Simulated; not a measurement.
# PbS: phonon dispersion

Galena (PbS, space group Fm3̄m, No. 225), a = 5.975 Å. Frequencies computed with r²SCAN from displaced atoms in supercells that cover a 6 × 6 × 6 mesh of wavevectors (a plane-wave cutoff of 500 eV and 6 × 6 × 6 k-points for the unit cell), at the computed lattice constants. The density of states is smoothed a little.

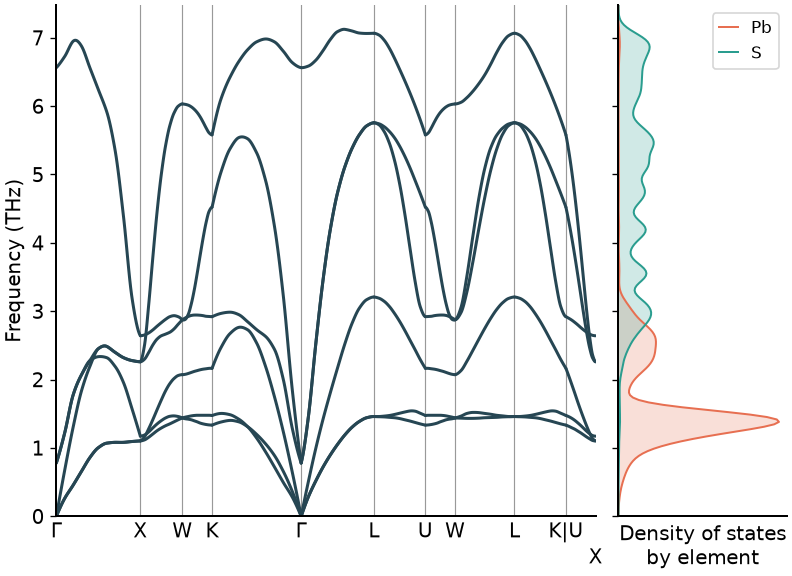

Six branches are drawn, three for each of the two atoms of the primitive cell. The highest frequency on these lines is 7.12 THz, between L and Γ, about 40 % of the way from L. In the lowest 30 % of the frequency range Pb has 98 % of the density of states, in the highest quarter S has 98 %. Half of the modes lie below 2.76 THz, and the density of states is highest near 1.38 THz. Along Γ–X, for example, the two lowest branches coincide: they are the transverse acoustic pair, which reaches 1.10 THz at X. The LO–TO splitting is included. It puts the highest mode at Γ, approached from X, at 6.56 THz; without it all modes there would lie at 0.78 THz or below.

| point | frequencies (THz) |
| --- | --- |
| Γ | 0.00 (3×), 0.78 (2×), 6.56 |
| X | 1.10 (2×), 1.17, 2.26 (2×), 2.64 |
| W | 1.44 (2×), 2.07, 2.88 (2×), 6.03 |
| K | 1.33, 1.47, 2.16, 2.92, 4.52, 5.58 |
| L | 1.46 (2×), 3.21, 5.76 (2×), 7.07 |
| U | 1.33, 1.47, 2.16, 2.92, 4.52, 5.58 |

The lowest polar modes of PbS at the zone centre depend strongly on volume, functional and k-points, so their values here are no measure of the real ones.

Run time: 2.6 min on 1 × NVIDIA GB200 (shared by up to 2 runs) with 18 threads of Arm Neoverse V2, shared host (finite-displacement phonons and thermal conductivity, r2SCAN, PbS, 2 atoms in the unit cell, k-mesh 6×6×6, cutoff 500 eV, q-mesh 6×6×6, third-order supercell 3×3×3, dense mesh 17×17×17).
